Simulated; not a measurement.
# Br on the F site in KMgF₃: how the atoms around it move

Br on the F site in KMgF₃, a crystal with space group Pm3̄m: neutral, in a supercell of 80 atoms. The atoms were relaxed with PBE.

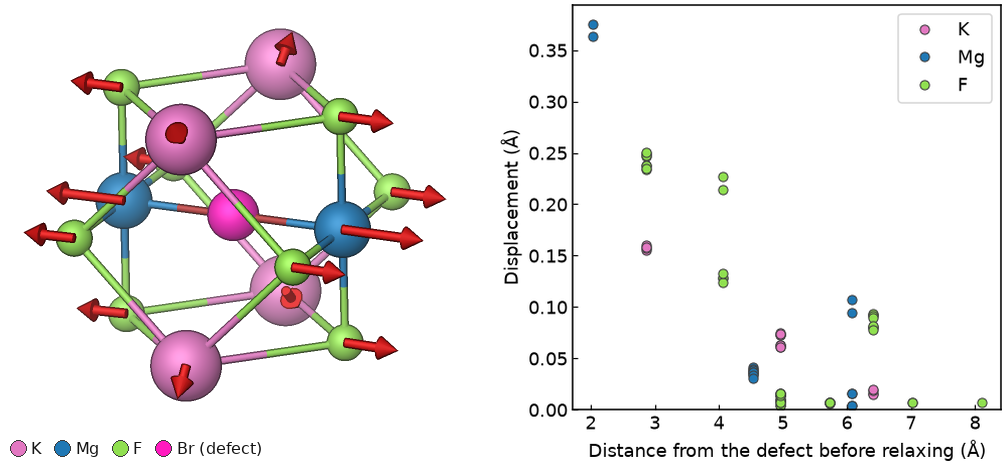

Left: the surroundings of the defect before relaxing, with arrows 4 times as long as the displacements. Right: how far each other atom moves.

The nearest neighbours of the Br atom are two Mg. Their distance from it grows from 2.03 to 2.40 Å on average. The largest displacement of another atom is 0.38 Å; beyond 5.7 Å, half the shortest distance between a defect and its periodic image, no atom moves by more than 0.11 Å.

Measured cost: 45 s on 4 threads of Arm Neoverse V2, shared host (relaxation of atoms, PBE, K16Mg16BrF47, 80 atoms, k-mesh 1×1×1, cutoff 420 eV).
